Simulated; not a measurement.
Molecular dynamics, with input and output: AlH2SF3

AlH2SF3 (Al(H2S)F3), computed with RKS PBE-d3bjatm/def2-SVP.

The geometry comes from this level: PBE-D4/def2-SVP. Figures and captions count atoms from 1; the log counts them from 0 in places.

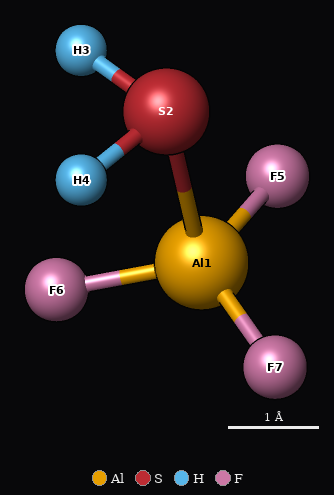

**Figure 1.** The starting structure (ball-and-stick view, seen at an oblique angle; atoms are numbered from 1 in the order of the input). Sticks mark near contacts. Bond lengths as drawn: Al–F 1.67 to 1.68 Å, Al–S 2.50 Å and H–S 1.36 Å.

The input
```yaml
crystal:
  periodic: [false, false, false]
  atoms:
    - {symbol: Al, position_ang: [0.136415, -0.233492, -0.996358]}
    - {symbol: S, position_ang: [0.151250, -0.251414, 1.508065]}
    - {symbol: H, position_ang: [0.516887, 1.060232, 1.603033]}
    - {symbol: H, position_ang: [-1.173965, 0.060527, 1.606011]}
    - {symbol: F, position_ang: [1.785752, -0.198127, -1.274315]}
    - {symbol: F, position_ang: [-0.698992, 1.208785, -1.179112]}
    - {symbol: F, position_ang: [-0.717347, -1.646512, -1.267334]}
basis:
  gaussian: {orbitals: def2-SVP}
hamiltonian: {xc: {name: PBE}, dispersion: d3bjatm}
md: {timestep: 0.5 fs, n_steps: 15, ensemble: nvt_nose_hoover, temperature: 500, initial_velocities: maxwell_boltzmann, seed: 365}
scf: {omitted_lower_state_checks: [starts]}
```

Run as:
```bash
dft run in.yaml --threads 4 --pin off --events-out ev --progress --plain --max-ram 3916MiB
```

Output
```
Functional definition: PBE
  name "PBE"
  cite "Perdew, Burke & Ernzerhof, Phys. Rev. Lett. 77, 3865 (1996) doi:10.1103/PhysRevLett.77.3865"
  parent pbe
  parameter kappa = 0.804
  parameter beta = 0.06672455060314922
  exchange = pbe_x(kappa = kappa, mu = beta*pi^2/3)
  correlation = pbe_c(beta = beta)
these checks for a lower state are left out or cut short: starts
958 factors; their error is unknown
mean field evaluation 1: about -25587.7636 eV, gradient 6.3e1 eV
mean field evaluation 2: about -25565.2482 eV, gradient 1.4e2 eV
mean field evaluation 4: about -25593.8092 eV, gradient 2.8e0 eV
mean field evaluation 8: about -25593.7691 eV, gradient 9.8e-2 eV
mean field evaluation 16: about -25593.7691 eV, gradient 2.9e-5 eV
mean field -25593.76908984 eV, -940.5536659720 hartree, gradient 2.9e-5 eV, S^2 0.000000; 0 other end points of the search recorded, 0 dependent functions left out
the calculation of the forces begins
reference -25593.76913029 eV, -940.5536674584 hartree; 29, 29 occupied and 59, 59 virtual orbitals, 958 factors
md step     0: t =     0.00 fs  T =   500.0 K  F+E_penalty+E_count = -25593.89667966 eV  E_kin = 0.323150 eV  conserved = -25593.57352966 eV  (24 SCF iters)
these checks for a lower state are left out or cut short: starts, cluster_reference, orbital_swaps, neighbouring_geometries, increment
958 factors; their error is unknown
mean field -25593.76724249 eV, -940.5535980829 hartree, gradient 5.3e-5 eV, S^2 0.000000; 0 other end points of the search recorded, 0 dependent functions left out
[... from here on the field's lines of each further geometry are left out, up to the last ...]
md step     1: t =     0.50 fs  T =   497.3 K  F+E_penalty+E_count = -25593.89490276 eV  E_kin = 0.321396 eV  conserved = -25593.57350687 eV  (25 SCF iters)
md step     2: t =     1.00 fs  T =   489.7 K  F+E_penalty+E_count = -25593.88991997 eV  E_kin = 0.316461 eV  conserved = -25593.57345926 eV  (25 SCF iters)
md step     3: t =     1.50 fs  T =   478.2 K  F+E_penalty+E_count = -25593.88245315 eV  E_kin = 0.309055 eV  conserved = -25593.57339842 eV  (25 SCF iters)
md step     4: t =     2.00 fs  T =   464.3 K  F+E_penalty+E_count = -25593.87343931 eV  E_kin = 0.300103 eV  conserved = -25593.57333820 eV  (25 SCF iters)
md step     5: t =     2.50 fs  T =   449.5 K  F+E_penalty+E_count = -25593.86381528 eV  E_kin = 0.290528 eV  conserved = -25593.57329110 eV  (25 SCF iters)
md step     6: t =     3.00 fs  T =   434.9 K  F+E_penalty+E_count = -25593.85432158 eV  E_kin = 0.281063 eV  conserved = -25593.57326541 eV  (26 SCF iters)
md step     7: t =     3.50 fs  T =   421.0 K  F+E_penalty+E_count = -25593.84537115 eV  E_kin = 0.272120 eV  conserved = -25593.57326356 eV  (25 SCF iters)
md step     8: t =     4.00 fs  T =   408.1 K  F+E_penalty+E_count = -25593.83700850 eV  E_kin = 0.263746 eV  conserved = -25593.57328221 eV  (24 SCF iters)
md step     9: t =     4.50 fs  T =   395.6 K  F+E_penalty+E_count = -25593.82895913 eV  E_kin = 0.255674 eV  conserved = -25593.57331364 eV  (26 SCF iters)
md step    10: t =     5.00 fs  T =   382.9 K  F+E_penalty+E_count = -25593.82074761 eV  E_kin = 0.247440 eV  conserved = -25593.57334810 eV  (25 SCF iters)
md step    11: t =     5.50 fs  T =   369.1 K  F+E_penalty+E_count = -25593.81185010 eV  E_kin = 0.238529 eV  conserved = -25593.57337590 eV  (25 SCF iters)
md step    12: t =     6.00 fs  T =   353.6 K  F+E_penalty+E_count = -25593.80184798 eV  E_kin = 0.228530 eV  conserved = -25593.57338892 eV  (25 SCF iters)
md step    13: t =     6.50 fs  T =   336.2 K  F+E_penalty+E_count = -25593.79055605 eV  E_kin = 0.217265 eV  conserved = -25593.57338193 eV  (25 SCF iters)
md step    14: t =     7.00 fs  T =   317.0 K  F+E_penalty+E_count = -25593.77810518 eV  E_kin = 0.204864 eV  conserved = -25593.57335336 eV  (26 SCF iters)
the calculation of the forces begins
reference -25593.63649624 eV, -940.5487932471 hartree; 29, 29 occupied and 59, 59 virtual orbitals, 958 factors
these checks for a lower state are left out or cut short: starts
958 factors; their error is unknown
mean field -25593.63645565 eV, -940.5487917552 hartree, gradient 6.5e-5 eV, S^2 0.000000; 0 other end points of the search recorded, 0 dependent functions left out
the calculation of the forces begins
reference -25593.63649624 eV, -940.5487932471 hartree; 29, 29 occupied and 59, 59 virtual orbitals, 958 factors
md step    15: t =     7.50 fs  T =   296.8 K  F+E_penalty+E_count = -25593.76496554 eV  E_kin = 0.191795 eV  conserved = -25593.57330612 eV  (12 SCF iters)
```

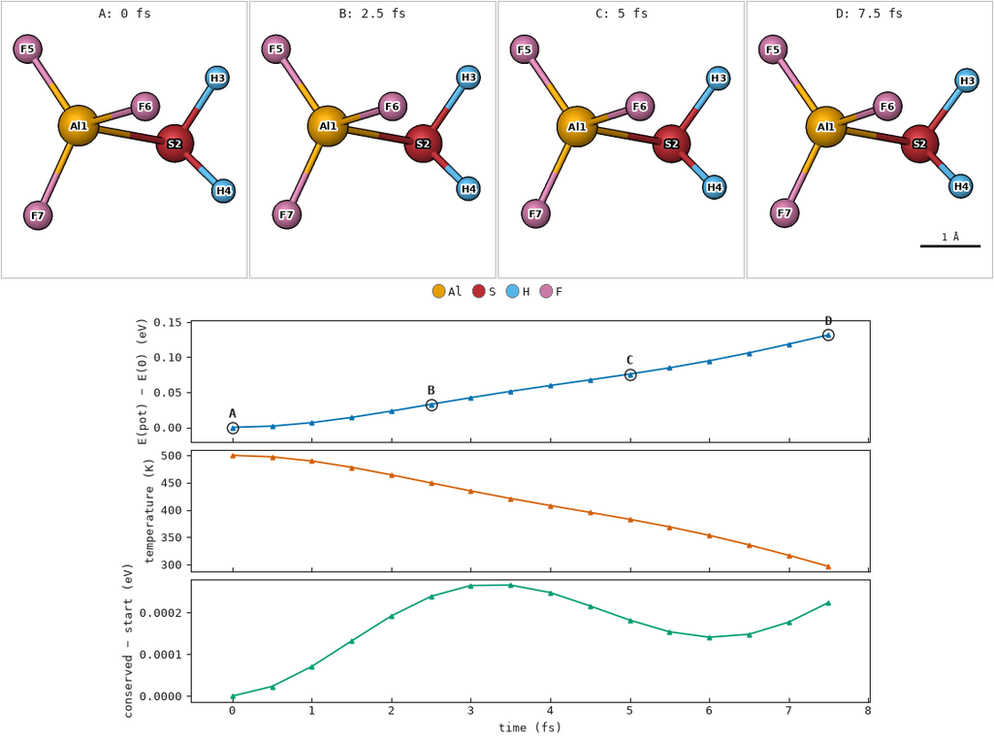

**Figure 2.** Frames of the molecular dynamics (ball-and-stick, seen at a tilt) above the curves, on which the letters mark them. The trajectory kept here has 16 frames over 7.5 fs. The temperature starts at 500 K, ranges from 297 to 500 K and averages 357 K over the second half. The potential energy ends 0.132 eV above its first value. The conserved quantity stays within 0.00027 eV. After an unweighted best fit of the last frame on the first, the root-mean-square displacement is 0.12 Å, and H4 has moved furthest (0.23 Å).

```
Total energy: -25593.76500613 eV, -940.5535158984 hartree
Atom 0 at     0.110276    -0.226590    -0.963517 Å, force     2.194911     0.440963    -0.116157 eV/Å
Atom 1 at     0.156160    -0.269709     1.516201 Å, force    -0.811988    -0.079607    -0.107471 eV/Å
Atom 2 at     0.524968     1.011379     1.760245 Å, force     0.156739     0.237228    -0.085396 eV/Å
Atom 3 at    -1.162752     0.125000     1.342869 Å, force     0.390609    -0.179146     0.299892 eV/Å
Atom 4 at     1.769471    -0.192391    -1.294023 Å, force    -0.414629    -0.033862     0.123235 eV/Å
Atom 5 at    -0.680410     1.187160    -1.227581 Å, force    -0.665819     0.963499     0.006302 eV/Å
Atom 6 at    -0.691835    -1.610381    -1.253908 Å, force    -0.849824    -1.349075    -0.120404 eV/Å
Dipole moment:    -0.185126     0.232487     1.034444 e Å
Checks for a lower state left out: starts
```

Trajectory as extended XYZ (Å, eV, eV/Å), 16 frames, from step=0 to step=15
```
7
Properties=species:S:1:pos:R:3:forces:R:3 step=0 time_fs=0.0 energy=-25593.89668 temperature=500.0
Al    0.1364   -0.2335   -0.9964   -0.0114   0.0183   0.0096
S     0.1512   -0.2514    1.5081   -0.0029   0.0052   0.0064
H     0.5169    1.0602    1.6030    0.0002  -0.0044  -0.0044
H    -1.1740    0.0605    1.6060    0.0037  -0.0028  -0.0041
F     1.7858   -0.1981   -1.2743    0.0078  -0.0188  -0.0044
F    -0.6990    1.2088   -1.1791   -0.0100   0.0190   0.0011
F    -0.7173   -1.6465   -1.2673    0.0126  -0.0166  -0.0043
7
Properties=species:S:1:pos:R:3:forces:R:3 step=1 time_fs=0.5 energy=-25593.89490 temperature=497.3
Al    0.1341   -0.2332   -0.9941    0.1823   0.0526   0.0011
S     0.1514   -0.2529    1.5086    0.1403   0.1437   0.0098
H     0.5187    1.0646    1.6154   -0.0317  -0.1665  -0.0288
H    -1.1685    0.0644    1.5868   -0.1280   0.0175   0.0227
F     1.7849   -0.1977   -1.2757   -0.0429  -0.0211   0.0056
F    -0.6975    1.2070   -1.1823   -0.0635   0.0942   0.0025
F    -0.7153   -1.6436   -1.2664   -0.0566  -0.1205  -0.0130
7
Properties=species:S:1:pos:R:3:forces:R:3 step=2 time_fs=1.0 energy=-25593.88992 temperature=489.7
Al    0.1318   -0.2328   -0.9919    0.3755   0.0878  -0.0068
S     0.1517   -0.2543    1.5091    0.2685   0.2698   0.0187
H     0.5203    1.0686    1.6276   -0.0607  -0.3150  -0.0542
H    -1.1634    0.0683    1.5677   -0.2476   0.0368   0.0453
F     1.7840   -0.1973   -1.2770   -0.0924  -0.0233   0.0157
F    -0.6960    1.2052   -1.1856   -0.1169   0.1699   0.0035
F    -0.7133   -1.6407   -1.2654   -0.1264  -0.2260  -0.0222
7
Properties=species:S:1:pos:R:3:forces:R:3 step=3 time_fs=1.5 energy=-25593.88245 temperature=478.2
Al    0.1295   -0.2325   -0.9897    0.5667   0.1233  -0.0144
S     0.1519   -0.2557    1.5096    0.3712   0.3787   0.0319
H     0.5219    1.0719    1.6397   -0.0850  -0.4428  -0.0794
H    -1.1588    0.0723    1.5487   -0.3464   0.0529   0.0639
F     1.7831   -0.1969   -1.2784   -0.1403  -0.0254   0.0258
F    -0.6946    1.2034   -1.1888   -0.1700   0.2455   0.0040
F    -0.7114   -1.6378   -1.2645   -0.1962  -0.3323  -0.0318
7
Properties=species:S:1:pos:R:3:forces:R:3 step=4 time_fs=2.0 energy=-25593.87344 temperature=464.3
Al    0.1272   -0.2321   -0.9875    0.7543   0.1589  -0.0216
S     0.1521   -0.2571    1.5101    0.4394   0.4673   0.0477
H     0.5232    1.0740    1.6517   -0.1031  -0.5446  -0.1035
H    -1.1551    0.0764    1.5299   -0.4167   0.0637   0.0790
F     1.7821   -0.1965   -1.2797   -0.1858  -0.0273   0.0358
F    -0.6931    1.2017   -1.1920   -0.2224   0.3205   0.0043
F    -0.7094   -1.6350   -1.2636   -0.2657  -0.4386  -0.0417
7
Properties=species:S:1:pos:R:3:forces:R:3 step=5 time_fs=2.5 energy=-25593.86382 temperature=449.5
Al    0.1251   -0.2317   -0.9853    0.9368   0.1942  -0.0286
S     0.1524   -0.2584    1.5107    0.4668   0.5338   0.0638
H     0.5243    1.0749    1.6634   -0.1142  -0.6169  -0.1253
H    -1.1524    0.0806    1.5112   -0.4529   0.0673   0.0919
F     1.7812   -0.1961   -1.2811   -0.2285  -0.0290   0.0458
F    -0.6917    1.2000   -1.1953   -0.2738   0.3946   0.0042
F    -0.7075   -1.6323   -1.2626   -0.3343  -0.5440  -0.0517
7
Properties=species:S:1:pos:R:3:forces:R:3 step=6 time_fs=3.0 energy=-25593.85432 temperature=434.9
Al    0.1230   -0.2313   -0.9831    1.1128   0.2289  -0.0355
S     0.1527   -0.2597    1.5112    0.4505   0.5771   0.0777
H     0.5251    1.0743    1.6747   -0.1176  -0.6574  -0.1439
H    -1.1508    0.0851    1.4928   -0.4526   0.0627   0.1040
F     1.7802   -0.1957   -1.2824   -0.2679  -0.0306   0.0556
F    -0.6903    1.1983   -1.1985   -0.3239   0.4670   0.0038
F    -0.7056   -1.6296   -1.2617   -0.4013  -0.6478  -0.0617
7
Properties=species:S:1:pos:R:3:forces:R:3 step=7 time_fs=3.5 energy=-25593.84537 temperature=421.0
Al    0.1210   -0.2309   -0.9809    1.2808   0.2623  -0.0423
S     0.1531   -0.2610    1.5117    0.3908   0.5965   0.0872
H     0.5257    1.0721    1.6858   -0.1130  -0.6652  -0.1584
H    -1.1502    0.0896    1.4746   -0.4165   0.0496   0.1166
F     1.7792   -0.1953   -1.2837   -0.3035  -0.0319   0.0652
F    -0.6890    1.1967   -1.2017   -0.3723   0.5375   0.0034
F    -0.7038   -1.6269   -1.2608   -0.4664  -0.7488  -0.0716
7
Properties=species:S:1:pos:R:3:forces:R:3 step=8 time_fs=4.0 energy=-25593.83701 temperature=408.1
Al    0.1191   -0.2305   -0.9787    1.4394   0.2943  -0.0492
S     0.1535   -0.2622    1.5123    0.2918   0.5911   0.0901
H     0.5260    1.0684    1.6965   -0.1004  -0.6400  -0.1681
H    -1.1507    0.0943    1.4567   -0.3483   0.0287   0.1310
F     1.7782   -0.1950   -1.2851   -0.3350  -0.0330   0.0745
F    -0.6877    1.1952   -1.2050   -0.4188   0.6053   0.0028
F    -0.7020   -1.6244   -1.2599   -0.5288  -0.8463  -0.0812
7
Properties=species:S:1:pos:R:3:forces:R:3 step=9 time_fs=4.5 energy=-25593.82896 temperature=395.6
Al    0.1174   -0.2300   -0.9765    1.5875   0.3242  -0.0564
S     0.1539   -0.2634    1.5128    0.1600   0.5604   0.0850
H     0.5260    1.0631    1.7067   -0.0799  -0.5828  -0.1724
H    -1.1519    0.0991    1.4391   -0.2545   0.0012   0.1482
F     1.7771   -0.1946   -1.2864   -0.3619  -0.0339   0.0833
F    -0.6864    1.1938   -1.2082   -0.4631   0.6699   0.0023
F    -0.7003   -1.6220   -1.2590   -0.5881  -0.9391  -0.0901
7
Properties=species:S:1:pos:R:3:forces:R:3 step=10 time_fs=5.0 energy=-25593.82075 temperature=382.9
Al    0.1158   -0.2296   -0.9743    1.7237   0.3518  -0.0641
S     0.1543   -0.2645    1.5134    0.0040   0.5042   0.0710
H     0.5258    1.0564    1.7166   -0.0521  -0.4952  -0.1708
H    -1.1538    0.1039    1.4219   -0.1432  -0.0308   0.1686
F     1.7759   -0.1942   -1.2877   -0.3841  -0.0345   0.0917
F    -0.6853    1.1924   -1.2114   -0.5048   0.7309   0.0020
F    -0.6986   -1.6197   -1.2581   -0.6437  -1.0264  -0.0983
7
Properties=species:S:1:pos:R:3:forces:R:3 step=11 time_fs=5.5 energy=-25593.81185 temperature=369.1
Al    0.1143   -0.2290   -0.9722    1.8472   0.3765  -0.0724
S     0.1547   -0.2656    1.5139   -0.1667   0.4231   0.0481
H     0.5255    1.0485    1.7260   -0.0176  -0.3803  -0.1634
H    -1.1561    0.1086    1.4050   -0.0231  -0.0649   0.1919
F     1.7747   -0.1938   -1.2890   -0.4012  -0.0348   0.0995
F    -0.6841    1.1912   -1.2147   -0.5436   0.7877   0.0018
F    -0.6971   -1.6175   -1.2573   -0.6951  -1.1072  -0.1056
7
Properties=species:S:1:pos:R:3:forces:R:3 step=12 time_fs=6.0 energy=-25593.80185 temperature=353.6
Al    0.1130   -0.2285   -0.9700    1.9568   0.3982  -0.0815
S     0.1551   -0.2666    1.5145   -0.3424   0.3191   0.0169
H     0.5252    1.0397    1.7351    0.0225  -0.2425  -0.1502
H    -1.1583    0.1131    1.3886    0.0973  -0.0989   0.2176
F     1.7735   -0.1935   -1.2903   -0.4130  -0.0350   0.1067
F    -0.6831    1.1900   -1.2179   -0.5794   0.8398   0.0021
F    -0.6956   -1.6155   -1.2564   -0.7418  -1.1807  -0.1116
7
Properties=species:S:1:pos:R:3:forces:R:3 step=13 time_fs=6.5 energy=-25593.79056 temperature=336.2
Al    0.1119   -0.2279   -0.9678    2.0517   0.4163  -0.0917
S     0.1555   -0.2677    1.5151   -0.5140   0.1962  -0.0210
H     0.5249    1.0304    1.7438    0.0663  -0.0880  -0.1319
H    -1.1604    0.1174    1.3728    0.2104  -0.1305   0.2449
F     1.7722   -0.1931   -1.2915   -0.4192  -0.0348   0.1131
F    -0.6821    1.1889   -1.2211   -0.6118   0.8868   0.0028
F    -0.6943   -1.6136   -1.2556   -0.7834  -1.2460  -0.1162
7
Properties=species:S:1:pos:R:3:forces:R:3 step=14 time_fs=7.0 energy=-25593.77811 temperature=317.0
Al    0.1110   -0.2273   -0.9657    2.1313   0.4306  -0.1032
S     0.1559   -0.2687    1.5156   -0.6731   0.0606  -0.0634
H     0.5248    1.0208    1.7521    0.1120   0.0752  -0.1097
H    -1.1619    0.1214    1.3575    0.3098  -0.1577   0.2727
F     1.7709   -0.1927   -1.2928   -0.4198  -0.0345   0.1186
F    -0.6812    1.1880   -1.2244   -0.6407   0.9281   0.0042
F    -0.6930   -1.6119   -1.2547   -0.8195  -1.3023  -0.1192
7
Properties=species:S:1:pos:R:3:forces:R:3 step=15 time_fs=7.5 energy=-25593.76497 temperature=296.8
Al    0.1103   -0.2266   -0.9635    2.1949   0.4410  -0.1162
S     0.1562   -0.2697    1.5162   -0.8120  -0.0796  -0.1075
H     0.5250    1.0114    1.7602    0.1567   0.2372  -0.0854
H    -1.1628    0.1250    1.3429    0.3906  -0.1791   0.2999
F     1.7695   -0.1924   -1.2940   -0.4146  -0.0339   0.1232
F    -0.6804    1.1872   -1.2276   -0.6658   0.9635   0.0063
F    -0.6918   -1.6104   -1.2539   -0.8498  -1.3491  -0.1204
```

Key numbers

- outcome: finished
- mean temperature over the second half: 357 K
- trajectory: 15 steps, 7.5 fs
- ensemble: nvt_nose_hoover
- temperature in the input: 500 K
- time step: 0.5 fs
- potential energy (last step): −25593.7650 eV
- mean-field energy (last step): −25593.6365 eV
- dispersion energy (last step): −0.1285 eV
- SCF solution under orbital rotations (last step): stable
- largest force (length of the vector) (last step): 2.242 eV/Å
- dipole moment (last step): 5.17 D
- hardware: 4 threads of Arm Neoverse V1, 95 GiB of memory available, shared host
- wall time: 11 s (CPU time 40 s)
- peak memory: 0.37 GiB

Remarks

So short a trajectory is not equilibrated.
